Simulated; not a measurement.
# NiCl$_{2}$: single-point calculation

System: NiCl$_{2}$ (R-3m, 3 atoms in the cell).
Method: DFT PBE+U+D3(BJ), scalar-relativistic, plane waves, PAW, Ueff = 6.2 eV on Ni d, spin-polarised.

The structure derives from an entry of the Crystallography Open Database. Figures and captions count atoms from 1; the log counts them from 0 in places.

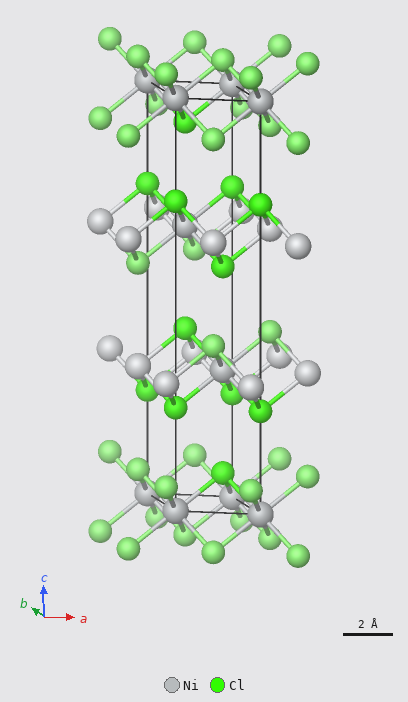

The structure as given in the input (ball-and-stick view of the cell 3 times as large as that of the calculation, set on its symmetry axes, seen slightly off an axis; neighbours outside the cell are drawn fainter). Near neighbours in the crystal (not all of them lie inside the picture): Ni has 6 Cl at 2.50 Å; Cl has 3 Ni at 2.50 Å.

### Key numbers

| quantity | value |
| --- | --- |
| outcome | converged |
| space group (tolerance 0.01 Å) | R-3m (166) |
| electrons treated | 32 |
| free energy | −8000.0018 eV |
| Fermi energy | 5.497 eV |
| gap on the k-point mesh | 2.88 eV |
| net moment of the cell | 2.00 μB |
| integrated absolute moment | 2.03 μB |
| pressure | −4.36 GPa |
| largest force (length of the vector) | 0.937 eV/Å |
| hardware | 4 threads of Intel Xeon (Sapphire Rapids), 64 GiB of memory available, shared host |
| wall time | 2.3 s (CPU time 6.9 s) |
| peak memory | 0.56 GiB |

Notes on the run: the state was not tested for a lower one.

### The input
```yaml
crystal:
  lattice:
    - [1.7715, 1.0227760019, 5.7783333333]
    - [-1.7715, 1.0227760019, 5.7783333333]
    - [0.0, -2.0455520037, 5.7783333333]
  atoms:
    - { symbol: Ni, position: [0.0, 0.0, 0.0], spin: 2.0 }
    - { symbol: Cl, position: [0.25, 0.25, 0.25] }
    - { symbol: Cl, position: [0.75, 0.75, 0.75] }
basis:
  ecutwfc: 420
  ecutrho_ratio: 4
kpoints:
  mp_grid: { grid: [8, 8, 8] }
hamiltonian:
  xc: pbe
  hubbard: { sites: [{ species: Ni, l: d, u_eff: 6.2 }] }
  dispersion: d3bj
scf:
  occupations: { method: gaussian, width: 0.05 }
  lower_state_search: "off"
output:
  forces: true
  stress: true
  eigenvalues: true
  populations: true
  hubbard: { sites: [{ species: Ni, l: d }] }
magnetization:
  spin_polarized: true
checkpoint:
  read: start.run
  write: ck
  compress: false
  write_wavefunctions: false
  write_every: 100000
```

Run as:
```bash
dft run input.yaml --threads 4 --pin off --max-ram 10240MiB --backend cpu --events-out ev --progress --plain --runs-dir out
```

### What the program printed
```
basis.fft_grid_basis auto: the FFT boxes are laid along the combinations [[1, 0, -1], [0, 1, -1], [0, 0, 1]] of the cell's own vectors, 3.543, 3.543 and 6.130 Å long. The dense box has 24×24×45 points. Along the cell's own vectors, as sized, it would have 45×45×45, 3.52 times as many. Of the 12 symmetry operations that the crystal satisfies within crystal.symmetry.tolerance (time reversal apart; of a slab, those that keep its plane) the dense box along the cell's own vectors carries 12, and the one as laid loses 8 of those. basis.fft_grid_basis: typed keeps the cell's own vectors: state it where this run's energies or levels are differenced outside the engine with another run's, or held beside a run that keeps those vectors.
Ni: projections on atomic orbitals take those of the free atom [Ne] 3s2 3p6 3d8 4s2, of charge +0.00 (hamiltonian.pseudopotentials.projection_atoms); the dataset's partial waves leave at most 1.6e-6 of an orbital's norm unspanned inside its sphere
Cl: projections on atomic orbitals take those of the free atom [Ne] 3s2 3p5, of charge +0.00 (hamiltonian.pseudopotentials.projection_atoms); the dataset's partial waves leave at most 2.1e-7 of an orbital's norm unspanned inside its sphere
Engine: dft, x86_64-unknown-linux-gnu
Pseudopotentials: kind: paw
Pseudopotential: Ni, paw, valence charge 18, recommended cutoff 420 eV (normal), Ni.paw
Pseudopotential: Cl, paw, valence charge 7, recommended cutoff 420 eV (normal), Cl.paw
Functional definition: PBE
  parameter kappa = 0.804
  parameter beta = 0.06672455060314922
  exchange = pbe_x(kappa = kappa, mu = beta*pi^2/3)
  correlation = pbe_c(beta = beta)
Crystal: 3 atoms, lattice volume = 62.817 Å³
Basis set: ecut = 420 eV, 1219 PW (Γ), FFT grids on a1−a3, a2−a3, a3, exchange–correlation on 48×48×90 points (8 copies of the dense FFT grid, shifted against one another)
Bands: 21, of which v1, the nominal top of the filled ones, is band 16 counted from 1 (15 counted from 0)
Symmetry: 12 space group operations
Space group: R-3m (ITA 166), of the structure as read, at distance tolerance 4.0e-5 Å
Magnetic group: BNS 166.97 (UNI 1327), of the structure as read, at distance tolerance 4.0e-5 Å
k-points: 65 of 512
Non-local potential: Ni, projectors of the file, l = 0: 3, l = 1: 2, l = 2: 3, l = 3: 1
Non-local potential: Cl, projectors of the file, l = 0: 2, l = 1: 2, l = 2: 2
PAW form: soft (Blöchl's): semilocal exchange-correlation on the pseudo side does not see the compensation charge
PAW one-centre angular grid: Ni, 590 points (default); XC on 64 Gauss nodes
PAW one-centre angular grid: Cl, 110 points (default); XC on 64 Gauss nodes
Initial density: read from a saved state, or passed on in memory by an earlier SCF of this step, an earlier step, the calling program or the single point that the run made first
Starting moments: Σ|m| = 2 μB on 1 of 3 sites; this step starts from the density that it was given
Initial wavefunctions: pseudopotential atomic-orbital guess
Functional: x = pbe(κ = 0.804, μ = 0.2195149727645171), c = pbe(β = 0.06672455060314922)
iter 1 solved again at ethr=1.48e-7 eV; its pass at ethr=3.10e-3 eV (dr2=4.72e-5 eV) is discarded
SCF iter   1: F=—  HF=-8000.001794 eV  |F-HF|=—  |Δ(HF+E_count)|=         —  Δρ=2.16e-5 (↑2.16e-5 ↓1.45e-5)  dr2=9.42e-7  dr2_m=2.03e-8  M=2.000 μB ∫|m|=2.033 μB  β_m=0.30  ethr=1.48e-7  ⟨swp⟩=3.1  Hψ=19972  notcnv=0
preconditioner: auto → none  [insulator: Δε(μ)=2.878 eV  Ē_g=12.104 eV  σ=0.050 eV  W_gap=1.00  n_scr=16 (ndim 8)  ℏωp=23.0 eV  f_vac=0.076  D(μ)=0.00/eV (n_scr^D=0)  ε∞_Penn≈4.6]
SCF iter   2: F=—  HF=-8000.001794 eV  |F-HF|=—  |Δ(HF+E_count)|=   1.95e-7  Δρ=1.27e-5 (↑1.27e-5 ↓1.17e-5)  dr2=1.99e-7  dr2_m=2.00e-8  M=2.000 μB ∫|m|=2.033 μB  β_m=0.33  ethr=2.94e-9  ⟨swp⟩=2.3  Hψ=3875  notcnv=0
SCF iter   3: F=-8000.001794 eV  HF=-8000.001794 eV  |F-HF|=4.92e-9  |Δ(HF+E_count)|=   6.58e-9  Δρ=8.11e-6 (↑8.11e-6 ↓5.05e-6)  dr2=5.34e-8  dr2_m=7.75e-9  M=2.000 μB ∫|m|=2.033 μB  ethr=3.13e-10  ⟨swp⟩=5.8  Hψ=12146  notcnv=0
WARN: dispersion: an atom stands within reach of a switch of its C6 between two reference coordination numbers of its element: through that C6 alone, e_disp changes by 0.025 eV or more while the distances to its neighbours run over a stretch of 0.05 Å that contains this geometry (sites counted from 0 in the run's list of atoms or, in a supercell that it derives, in that cell's: here a list of 3) — site 0 (Ni): coordination number 4.353 (about 3.91 to 4.79 with every neighbour 0.05 Å farther or nearer), switch near 4.043 between the references 6.292 (weight 0.99) and 1.794 (weight 0.00), e_disp changing by some 0.06 eV. This is how the published method behaves, and the energy and the forces stay consistent. Where you compare this geometry's total energy with another's, compare their components.e_disp too, and, where the geometries are yours to choose, keep both on one side of the switch, which a site's coordination number tells: a relaxation that ends in reach of it can search the other side under relax.adjacent_minimum: search, except where no move that the cell, the constraints and the symmetry allow carries the atom there
SCF 1 converged in 3 iterations: F = -8000.001794 eV  dr2 = 5.34e-8
  greatest PAW one-centre occupation: 1.002 electrons in one spin orbital (limit 2), on the Ni atom at site 0 (counted from 0), in its partial waves of l = 1
SCF converged after 3 iterations
Magnetization: 2.0000 μB (17.0000 up, 15.0000 down)
Absolute magnetization: 2.0307 μB (∫|ρ↑−ρ↓|, with the PAW one-centre terms)
Spin contamination: 0.0019 ħ² per cell (⟨S²⟩ above its minimum at these occupations)
Per-site moments (μB) at R_I (Å): [(1.722847564545954, 1.032989613295132), (0.11090304641389422, 1.032989613295132), (0.11090304641389404, 1.032989613295132)]
Free energy (F): -8000.001794 eV
Harris-Foulkes:  -8000.001794 eV  (|F-HF|=4.92e-9)
Internal energy: -8000.001794 eV  (E = F + TS)
E sigma→0 (E₀):  -8000.001794 eV
Fermi energy:    5.497418 eV
--- Per-component energies (eV) ---
  E_band       = -574.217380
  E_kinetic    = 592.939617
  E_local      = -6086.581204  (includes V_loc(G=0)·N_el)
  E_nonlocal   = 697.527610
  E_hartree    = 2556.649213
  E_xc         = -294.664099
  E_vxc        = -347.472350  (∫ρ·V_xc dr)
  E_hubbard    = 0.821062  (on-site DFT+U / exact-exchange correction)
  E_vhub       = -24.029819  (the Hubbard potential's part of the band-sum identity)
  E_paw        = -2949.593277  (= ΣΔE_a)
  E_vpaw       = -519.898961  (= ΣTr[D̂ρ^β])
  E_aug_tail   = 0.000683  (compensation charges beyond the density's cutoff)
  E_ewald      = -2516.411570
  E_disp       = -0.689830  (pairwise vdW)
  E_smearing   = -0.000000  (= −TS)
  E_closure    = -0.000000  (closes the sum)
  Σ components = -8000.001794   (vs F -8000.001794, Δ=0.00e0)
--- Forces (eV/Å), atoms counted from 1 ---
  atom   1  Ni    -0.00000000     0.00000000    -0.00000000
  atom   2  Cl     0.00000000     0.00000000     0.93713734
  atom   3  Cl     0.00000000    -0.00000000    -0.93713734
  max |Σ_I F_I| component: 1.84e-30 eV/Å
--- Stress (GPa, compression-positive) ---
       -3.807835       0.000000       0.000000
        0.000000      -3.807835      -0.000000
        0.000000      -0.000000      -5.459150
  P = ⅓ Tr σ = -4.3583 GPa (-43.583 kbar)
--- Band table (eV; the first three rows and the last of 130) ---
  k-point 0 ↑: bands = ["-100.3591", "-60.7244", "-60.7077", "-60.7077", "-10.2527", "-9.3775", "-2.4255", "-2.4255", "-1.5732", "-1.0723", "-1.0723", "0.6704", "3.6405", "3.6405", "3.7342", "3.9308", "3.9308", "8.7100", "10.9713", "13.8892", "13.8892"]
  k-point 1 ↑: bands = ["-100.3590", "-60.7243", "-60.7079", "-60.7077", "-10.1525", "-9.3634", "-2.4117", "-2.3815", "-1.4863", "-1.1120", "-1.0553", "0.7148", "3.0579", "3.3991", "3.5053", "3.8054", "3.8736", "9.2995", "11.5854", "13.1497", "14.1734"]
  k-point 2 ↑: bands = ["-100.3590", "-60.7243", "-60.7085", "-60.7079", "-9.8928", "-9.3294", "-2.3846", "-2.2650", "-1.3129", "-1.2028", "-0.9988", "0.8275", "2.0840", "2.4915", "3.1647", "3.6798", "3.7664", "10.1059", "12.0009", "13.2813", "14.6596"]
  k-point 64 ↓: bands = ["-98.1888", "-58.5926", "-58.5926", "-58.5914", "-9.8895", "-9.5255", "-0.6056", "-0.1345", "-0.1345", "1.7888", "2.3896", "3.0928", "3.0928", "3.6407", "3.6407", "7.1572", "7.1572", "10.2212", "11.2053", "14.4166", "14.4166"]
Occupation matrices written to [file]
--- Löwdin populations: 3 sites ---
  site symbol       q [e]    m [muB]
     0     Ni     16.8824     1.6974
     1     Cl      7.4769     0.1514
     2     Cl      7.4769     0.1514
  spilling = 0.005120 (of n_electrons = 32.000000)
--- Occupation matrices: 1 shell (run DFT+U table (all-electron-ortho-atomic); ε = 4.25e-3) ---
  Ni0 d_3D: site group D3d (-3m)
  Ni0 d_3D up     Tr n = 4.9938  λ = 0.999 0.999 0.999 0.999 0.999  [5× z2 0.20 (T2g 0.60) Eg(0.80)]
  Ni0 d_3D dn     Tr n = 3.2875  λ = 0.147 0.147 0.998 0.998 0.998  [2× xz 0.34 (Eg 1.00) Eg(1.00) | 3× z2 0.33 (T2g 1.00) Eg(0.67)]
  Tr n, λ and their labels are of the run-group-symmetrised matrices; stabiliser: 12 of 24 elements of G0×{1,Θ} (closed), max defect 1.8e-15 at τ = 9.0e-4
```

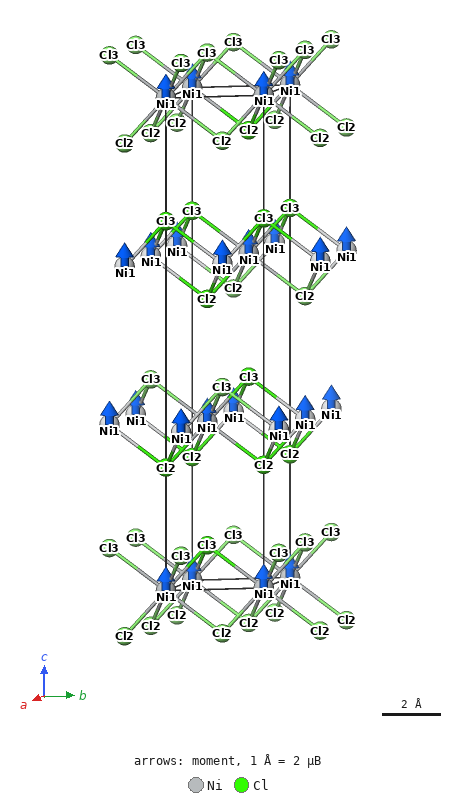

Magnetic moments of the sites as blue arrows (ball-and-stick view of the cell 3 times as large as that of the calculation, set on its symmetry axes, seen slightly off an axis; neighbours outside the cell are drawn fainter; atoms are numbered from 1 in the order of the input); small moments hardly show. The run is collinear, so the axis drawn is arbitrary. Site moments: Ni1 (1.72 μB); Cl2, Cl3 (0.11 μB). They are counted near the atoms and needn't add up to the moment of the cell.

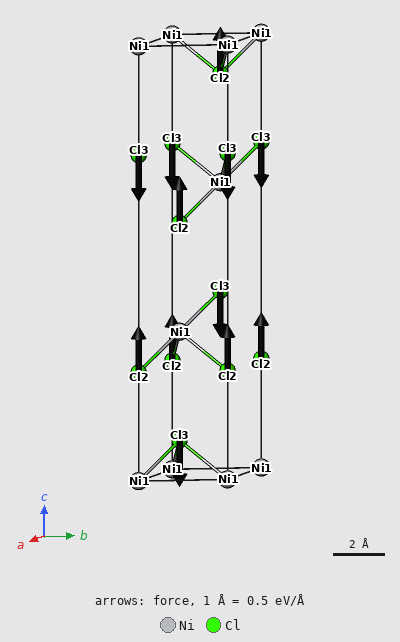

Forces on the atoms as black arrows (ball-and-stick view of the cell 3 times as large as that of the calculation, set on its symmetry axes, seen slightly off an axis; atoms are numbered from 1 in the order of the input). The largest act on Cl2, Cl3 (0.94 eV/Å). The geometry is not a stationary point of this energy.
